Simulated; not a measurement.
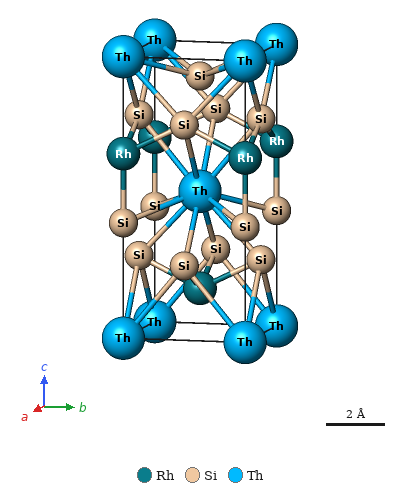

**Figure 1.** The input geometry (ball-and-stick view of the cell 2 times as large as that of the calculation, set on its symmetry axes, seen slightly off an axis).

Geometry relaxation of ThRhSi₃ (part 1 of 2)

The run: geometry relaxation of ThRhSi₃ (I4mm, 5 atoms in the cell). Method and program: DFT PBE, scalar-relativistic, plane waves, PAW, no spin polarisation.

The structure derives from a Materials Project entry.

### Input
```yaml
crystal:
  lattice:
    - [-2.1944338614, 2.1944338614, 4.9589299396]
    - [2.1944338614, -2.1944338614, 4.9589299396]
    - [2.1944338614, 2.1944338614, -4.9589299396]
  atoms:
    - { symbol: Rh, position: [0.6555858, 0.6555858, 0.0] }
    - { symbol: Si, position: [0.40969052, 0.40969052, 0.0] }
    - { symbol: Si, position: [0.26437838, 0.76437838, 0.5] }
    - { symbol: Si, position: [0.76437838, 0.26437838, 0.5] }
    - { symbol: Th, position: [0.99996693, 0.99996693, 0.0] }
basis:
  ecutwfc: 420
  ecutrho_ratio: 4
kpoints:
  mp_grid: { grid: [6, 6, 6] }
hamiltonian:
  xc: pbe
scf:
  occupations: { method: gaussian, width: 0.05 }
output:
  forces: true
  stress: true
  eigenvalues: true
relax:
  f_tol: 0.04
  max_steps: 40
  cell: { stress_tol: 0.4, fix: [volume] }
```

Machine: 8 threads of Arm Neoverse V1, 24 GiB of memory available, shared host.

Launch command:
```bash
dft run input.yaml --threads 8 --pin off --max-ram 12288MiB --backend cpu --events-out ev --progress --plain --runs-dir out
```

### Output
```
Engine: dft, aarch64-unknown-linux-gnu
Pseudopotentials: kind: paw
Pseudopotential: Rh, paw, valence charge 17, recommended cutoff 420 eV (normal), Rh.paw
Pseudopotential: Si, paw, valence charge 4, recommended cutoff 420 eV (normal), Si.paw
Pseudopotential: Th, paw, valence charge 12, recommended cutoff 420 eV (normal), Th.paw
Functional definition: PBE
  parameter kappa = 0.804
  parameter beta = 0.06672455060314922
  exchange = pbe_x(kappa = kappa, mu = beta*pi^2/3)
  correlation = pbe_c(beta = beta)
Crystal: 5 atoms, lattice volume = 95.520 Å³
Basis set: ecut = 420 eV, 1889 PW (Γ), exchange–correlation on 80×80×80 points (8 copies of the dense FFT grid, shifted against one another)
Bands: 26, of which v1, the nominal top of the filled ones, is band 21 counted from 1 (20 counted from 0)
Symmetry: 8 space group operations
Space group: I4mm (ITA 107), of the structure as read, at distance tolerance 4.6e-5 Å
k-points: 30 of 216 (time reversal used)
Non-local potential: Rh, projectors of the file, l = 0: 3, l = 1: 2, l = 2: 2, l = 3: 1
Non-local potential: Si, projectors of the file, l = 0: 2, l = 1: 2, l = 2: 2
Non-local potential: Th, projectors of the file, l = 0: 3, l = 1: 2, l = 2: 2, l = 3: 3
PAW form: soft (Blöchl's): semilocal exchange-correlation on the pseudo side does not see the compensation charge
PAW one-centre angular grid: Rh, 590 points (default); XC on 64 Gauss nodes
PAW one-centre angular grid: Si, 110 points (default); XC on 64 Gauss nodes
PAW one-centre angular grid: Th, 590 points (default); XC on 64 Gauss nodes
Initial density: superposition of atomic densities (neutral atoms: chi_scale 0, normalization atom), corrected by the library's trained network
Initial wavefunctions: pseudopotential atomic-orbital guess
Functional: x = pbe(κ = 0.804, μ = 0.2195149727645171), c = pbe(β = 0.06672455060314922)
SCF iter   1: F=—  HF=-21547.858621 eV  |F-HF|=—  |Δ(HF+E_count)|=         —  Δρ=4.44e-3  dr2=2.24e-2  ethr=1.77e-3  ⟨swp⟩=5.8  Hψ=3425  notcnv=0
preconditioner: auto → Kerker (q_TF=auto, 2.370 Å⁻¹)  [metal: Δε(μ)=0.015 eV  Ē_g=8.142 eV  σ=0.050 eV  W_gap=0.16  n_scr=14 (ndim 8)  ℏωp=21.2 eV  f_vac=0.000  D(μ)=4.24/eV (n_scr^D=32)]
SCF iter   2: F=—  HF=-21547.858886 eV  |F-HF|=—  |Δ(HF+E_count)|=   2.65e-4  Δρ=2.58e-3  dr2=6.47e-3  ethr=5.47e-5  ⟨swp⟩=1.9  Hψ=1227  notcnv=0  defer=2
SCF iter   3: F=—  HF=-21547.858992 eV  |F-HF|=—  |Δ(HF+E_count)|=   1.06e-4  Δρ=1.61e-3  dr2=4.21e-3  ethr=1.58e-5  ⟨swp⟩=2.0  Hψ=1031  notcnv=0  defer=2
SCF iter   4: F=—  HF=-21547.858615 eV  |F-HF|=—  |Δ(HF+E_count)|=   3.77e-4  Δρ=3.20e-4  dr2=1.23e-4  ethr=1.03e-5  ⟨swp⟩=2.0  Hψ=983  notcnv=0  defer=2
SCF iter   5: F=—  HF=-21547.858608 eV  |F-HF|=—  |Δ(HF+E_count)|=   7.84e-6  Δρ=1.72e-4  dr2=4.40e-5  ethr=3.00e-7  ⟨swp⟩=2.0  Hψ=1074  notcnv=0  defer=2
SCF iter   6: F=—  HF=-21547.858599 eV  |F-HF|=—  |Δ(HF+E_count)|=   8.51e-6  Δρ=4.84e-5  dr2=3.42e-6  ethr=1.07e-7  ⟨swp⟩=2.5  Hψ=1013  notcnv=0  defer=2
SCF iter   7: F=-21547.858599 eV  HF=-21547.858599 eV  |F-HF|=1.22e-8  |Δ(HF+E_count)|=   2.49e-7  Δρ=6.59e-6  dr2=4.67e-8  ethr=2.44e-10  ⟨swp⟩=8.7  Hψ=4105  notcnv=0
SCF 1 converged in 7 iterations: F = -21547.858599 eV  dr2 = 4.67e-8
  greatest PAW one-centre occupation: 1.000 electrons in one spin orbital (limit 2), on the Rh atom at site 0 (counted from 0), in its partial waves of l = 0
relax step   1: F+E_penalty+E_count = -21547.85859874 eV  Δ(F+E_penalty+E_count) = +0.000e0 eV  max|allowed force component| = 2.930e-1 eV/Å  Δτ_max = 0.0000 Å  P = -9.098 GPa  Ω = 95.520 Å³  fix = [volume]  reactions: volume -9.098 GPa  (7 SCF iters, dr2 threshold 1.00e-7 eV, accepted)
Basis set: ecut = 420 eV, 1897 PW (Γ), exchange–correlation on 80×80×80 points (8 copies of the dense FFT grid, shifted against one another)
Initial density: handed on by an earlier stage of this run
Initial wavefunctions: those handed on with the density
iter 1 solved again at ethr=5.02e-5 eV; its pass at ethr=3.10e-3 eV (dr2=2.06e-2 eV) is discarded
SCF iter   1: F=—  HF=-21547.873291 eV  |F-HF|=—  |Δ(HF+E_count)|=         —  Δρ=3.69e-3  dr2=2.08e-2  ethr=5.02e-5  ⟨swp⟩=1.1  Hψ=4778  notcnv=0
preconditioner: auto → Kerker (q_TF=auto, 2.370 Å⁻¹)  [metal: Δε(μ)=0.047 eV  Ē_g=8.162 eV  σ=0.050 eV  W_gap=0.47  n_scr=14 (ndim 8)  ℏωp=21.2 eV  f_vac=0.000  D(μ)=4.45/eV (n_scr^D=36)]
SCF iter   2: F=—  HF=-21547.869643 eV  |F-HF|=—  |Δ(HF+E_count)|=   3.65e-3  Δρ=2.08e-3  dr2=7.40e-3  ethr=5.02e-5  ⟨swp⟩=2.1  Hψ=1060  notcnv=0
SCF iter   3: F=—  HF=-21547.868227 eV  |F-HF|=—  |Δ(HF+E_count)|=   1.42e-3  Δρ=1.63e-3  dr2=4.51e-3  ethr=1.80e-5  ⟨swp⟩=2.0  Hψ=1059  notcnv=0
SCF iter   4: F=—  HF=-21547.867547 eV  |F-HF|=—  |Δ(HF+E_count)|=   6.80e-4  Δρ=3.49e-4  dr2=1.26e-4  ethr=1.10e-5  ⟨swp⟩=2.0  Hψ=1019  notcnv=0
SCF iter   5: F=—  HF=-21547.867518 eV  |F-HF|=—  |Δ(HF+E_count)|=   2.88e-5  Δρ=9.89e-5  dr2=5.26e-6  ethr=3.06e-7  ⟨swp⟩=2.0  Hψ=1134  notcnv=0
SCF iter   6: F=—  HF=-21547.867519 eV  |F-HF|=—  |Δ(HF+E_count)|=   7.06e-7  Δρ=3.23e-5  dr2=8.88e-7  ethr=1.28e-8  ⟨swp⟩=2.1  Hψ=1339  notcnv=0
SCF iter   7: F=-21547.867519 eV  HF=-21547.867519 eV  |F-HF|=3.58e-9  |Δ(HF+E_count)|=   8.21e-8  Δρ=7.44e-6  dr2=3.09e-8  ethr=1.22e-9  ⟨swp⟩=6.2  Hψ=3333  notcnv=0
SCF 2 converged in 7 iterations: F = -21547.867519 eV  dr2 = 3.09e-8
relax step   2: F+E_penalty+E_count = -21547.86751868 eV  Δ(F+E_penalty+E_count) = -8.920e-3 eV  max|allowed force component| = 1.374e-1 eV/Å  Δτ_max = 0.0453 Å  P = -8.509 GPa  Ω = 95.520 Å³  energy of the carried Pulay correction = -3.575e-18 eV  fix = [volume]  reactions: volume -8.509 GPa  (7 SCF iters, dr2 threshold 5.00e-7 eV, accepted)
iter 1 solved again at ethr=9.08e-6 eV; its pass at ethr=3.10e-3 eV (dr2=3.72e-3 eV) is discarded
SCF iter   1: F=—  HF=-21547.872594 eV  |F-HF|=—  |Δ(HF+E_count)|=         —  Δρ=1.31e-3  dr2=3.78e-3  ethr=9.08e-6  ⟨swp⟩=1.9  Hψ=4710  notcnv=0
preconditioner: auto → Kerker (q_TF=auto, 2.370 Å⁻¹)  [metal: Δε(μ)=0.028 eV  Ē_g=8.182 eV  σ=0.050 eV  W_gap=0.30  n_scr=14 (ndim 8)  ℏωp=21.2 eV  f_vac=0.000  D(μ)=3.77/eV (n_scr^D=32)]
SCF iter   2: F=—  HF=-21547.871981 eV  |F-HF|=—  |Δ(HF+E_count)|=   6.13e-4  Δρ=6.96e-4  dr2=1.17e-3  ethr=9.08e-6  ⟨swp⟩=1.5  Hψ=870  notcnv=0
SCF iter   3: F=—  HF=-21547.871693 eV  |F-HF|=—  |Δ(HF+E_count)|=   2.88e-4  Δρ=1.80e-4  dr2=5.97e-5  ethr=2.86e-6  ⟨swp⟩=2.1  Hψ=1078  notcnv=0
SCF iter   4: F=—  HF=-21547.871684 eV  |F-HF|=—  |Δ(HF+E_count)|=   8.24e-6  Δρ=1.84e-4  dr2=5.25e-5  ethr=1.46e-7  ⟨swp⟩=2.1  Hψ=1278  notcnv=0
SCF iter   5: F=—  HF=-21547.871678 eV  |F-HF|=—  |Δ(HF+E_count)|=   6.19e-6  Δρ=4.00e-5  dr2=1.39e-6  ethr=1.28e-7  ⟨swp⟩=2.0  Hψ=1021  notcnv=0
SCF iter   6: F=-21547.871678 eV  HF=-21547.871678 eV  |F-HF|=6.71e-8  |Δ(HF+E_count)|=  1.31e-10  Δρ=1.11e-5  dr2=1.48e-7  ethr=1.22e-9  ⟨swp⟩=5.9  Hψ=3289  notcnv=0
SCF 3 converged in 6 iterations: F = -21547.871678 eV  dr2 = 1.48e-7
relax step   3: F+E_penalty+E_count = -21547.87167822 eV  Δ(F+E_penalty+E_count) = -4.160e-3 eV  max|allowed force component| = 6.631e-2 eV/Å  Δτ_max = 0.0137 Å  P = -8.477 GPa  Ω = 95.520 Å³  fix = [volume]  reactions: volume -8.477 GPa  (6 SCF iters, dr2 threshold 5.00e-7 eV, accepted)
iter 1 solved again at ethr=4.28e-7 eV; its pass at ethr=3.10e-3 eV (dr2=1.75e-4 eV) is discarded
SCF iter   1: F=—  HF=-21547.872102 eV  |F-HF|=—  |Δ(HF+E_count)|=         —  Δρ=3.91e-4  dr2=1.85e-4  ethr=4.28e-7  ⟨swp⟩=2.7  Hψ=4665  notcnv=0
preconditioner: auto → Kerker (q_TF=auto, 2.370 Å⁻¹)  [metal: Δε(μ)=0.025 eV  Ē_g=8.185 eV  σ=0.050 eV  W_gap=0.27  n_scr=14 (ndim 8)  ℏωp=21.2 eV  f_vac=0.000  D(μ)=3.91/eV (n_scr^D=32)]
SCF iter   2: F=—  HF=-21547.872062 eV  |F-HF|=—  |Δ(HF+E_count)|=   4.02e-5  Δρ=1.99e-4  dr2=5.96e-5  ethr=4.28e-7  ⟨swp⟩=2.1  Hψ=1265  notcnv=0
SCF iter   3: F=—  HF=-21547.872048 eV  |F-HF|=—  |Δ(HF+E_count)|=   1.45e-5  Δρ=5.54e-5  dr2=4.46e-6  ethr=1.45e-7  ⟨swp⟩=2.0  Hψ=1102  notcnv=0
SCF iter   4: F=—  HF=-21547.872048 eV  |F-HF|=—  |Δ(HF+E_count)|=   6.35e-8  Δρ=6.98e-5  dr2=7.06e-6  ethr=1.09e-8  ⟨swp⟩=2.0  Hψ=1358  notcnv=0
SCF iter   5: F=-21547.872047 eV  HF=-21547.872047 eV  |F-HF|=3.58e-8  |Δ(HF+E_count)|=   8.57e-7  Δρ=1.16e-5  dr2=8.56e-8  ethr=6.70e-10  ⟨swp⟩=3.3  Hψ=3261  notcnv=0
SCF 4 converged in 5 iterations: F = -21547.872047 eV  dr2 = 8.56e-8
relax step   4: F+E_penalty+E_count = -21547.87204680 eV  Δ(F+E_penalty+E_count) = -3.686e-4 eV  max|allowed force component| = 1.434e-2 eV/Å  Δτ_max = 0.0037 Å  P = -8.490 GPa  Ω = 95.520 Å³  energy of the carried Pulay correction = +2.145e-17 eV  fix = [volume]  reactions: volume -8.490 GPa  (5 SCF iters, dr2 threshold 2.75e-7 eV, accepted)
Initial wavefunctions: pseudopotential atomic-orbital guess (no wavefunctions were taken with the density)
iter 1 solved again at ethr=5.97e-7 eV; its pass at ethr=3.10e-3 eV (dr2=2.45e-4 eV) is discarded
SCF iter   1: F=—  HF=-21547.872055 eV  |F-HF|=—  |Δ(HF+E_count)|=         —  Δρ=1.20e-5  dr2=9.05e-8  ethr=5.97e-7  ⟨swp⟩=3.0  Hψ=5455  notcnv=0
eigensolver tolerance schedule: the retry pair's looser diagonalisation over-reported the residual by 2703.66 of it (diagonalisation noise at 1.09 of the residual, at the tolerance the schedule requests for it); recorded, not acted on — ethr = c·dr2/N_el stays at c = 1.0e-1
preconditioner: auto → Kerker (q_TF=auto, 2.370 Å⁻¹)  [metal: Δε(μ)=0.025 eV  Ē_g=8.186 eV  σ=0.050 eV  W_gap=0.27  n_scr=14 (ndim 8)  ℏωp=21.2 eV  f_vac=0.000  D(μ)=3.90/eV (n_scr^D=32)]
SCF iter   2: F=—  HF=-21547.872053 eV  |F-HF|=—  |Δ(HF+E_count)|=   2.02e-6  Δρ=6.67e-6  dr2=3.45e-8  ethr=2.21e-10  ⟨swp⟩=3.1  Hψ=1742  notcnv=0
SCF iter   3: F=—  HF=-21547.872053 eV  |F-HF|=—  |Δ(HF+E_count)|=   1.06e-9  Δρ=3.60e-6  dr2=1.72e-8  ethr=8.42e-11  ⟨swp⟩=2.0  Hψ=1027  notcnv=0
SCF iter   4: F=-21547.872053 eV  HF=-21547.872053 eV  |F-HF|=5.82e-10  |Δ(HF+E_count)|=   1.95e-9  Δρ=9.79e-7  dr2=1.51e-9  ethr=7.80e-12  ⟨swp⟩=3.7  Hψ=3153  notcnv=0
SCF 5 converged in 4 iterations: F = -21547.872053 eV  dr2 = 1.51e-9
relax step   5: F+E_penalty+E_count = -21547.87205283 eV  Δ(F+E_penalty+E_count) = -6.031e-6 eV  max|allowed force component| = 1.424e-2 eV/Å  Δτ_max = 0.0000 Å  P = -8.488 GPa  Ω = 95.520 Å³  fix = [volume]  reactions: volume -8.488 GPa  stress off target by 5.43e-2 GPa on what of the cell is left free  SCF on the basis re-selected at this cell (its energy is not comparable with the rows above)  (4 SCF iters)
```

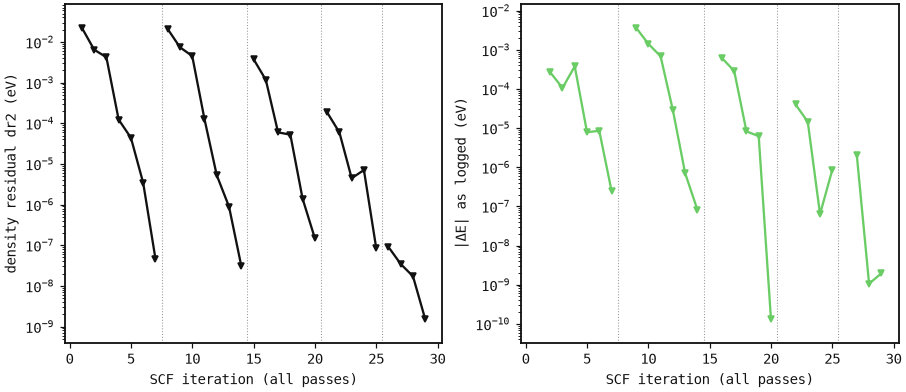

**Figure 2.** Convergence of the self-consistent field: density residual dr2 and size of the energy change against the SCF iteration. The dotted lines part the SCF passes of the relaxation: geometry steps, rejected trials and re-solves on a re-selected basis. The 5 passes take 4 to 7 iterations each, 29 in all.

Run time: the PBE fixed-volume relaxation behind this (5 atoms in its input) took 7 s on 8 threads of Arm Neoverse V1. The machine was shared, so the time is rough. The program was a development build.
